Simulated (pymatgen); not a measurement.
# CrBr₂: X-ray and neutron lines compared

CrBr₂ in the monoclinic space group C2/m, a = 7.489 Å, b = 3.662 Å, c = 6.507 Å and β = 96.4° (computed by DFT). Both patterns were computed from this one structure by kinematic theory, for Co Kα₁ radiation (1.7890 Å) and neutrons of 1.494 Å (nuclear scattering alone). The axis Q = 4π sin θ/λ doesn’t depend on the wavelength, so lines of the same planes stand at the same place.

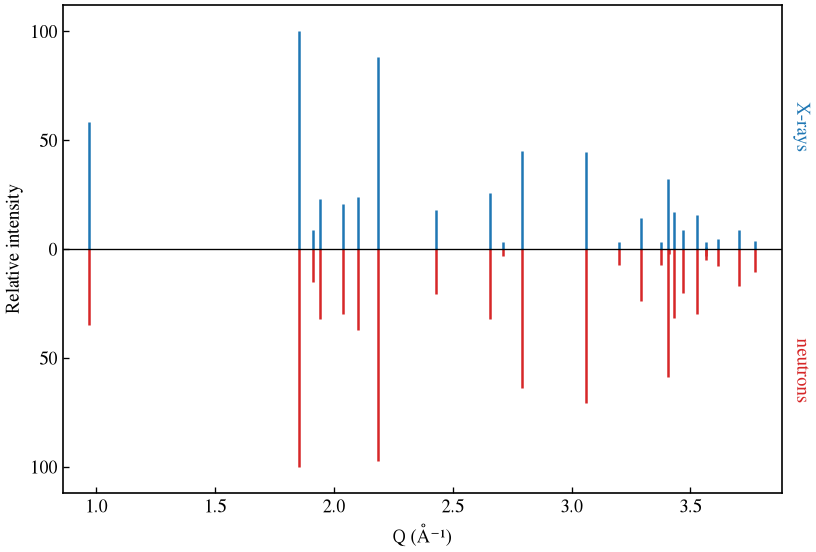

(201̄), at d = 3.393 Å, is the strongest line with both in the range shown. (113̄) goes from 32 % with X-rays to 59 % with neutrons. X-rays scatter from electrons, so Br with 35 of them outweighs Cr with 24, and the atoms' scattering falls off towards high Q. Neutrons scatter from nuclei, without such a fall-off, and with scattering lengths that have nothing to do with the number of electrons: 6.8 fm for Br and 3.6 fm for Cr. The X-ray pattern was computed with the atoms at rest, the neutron pattern with B factors of 0.8 to 1.0 Å². Both patterns are scaled to their strongest line in the range shown; lines under about 1 % are missing.

Run times and hardware (pymatgen, CrBr2), all on 1 thread of AMD EPYC 9R45 (Zen 5), shared host:

| run | wall time |
| --- | --- |
| X-ray powder pattern | 1.2 s |
| neutron powder pattern | 1.2 s |
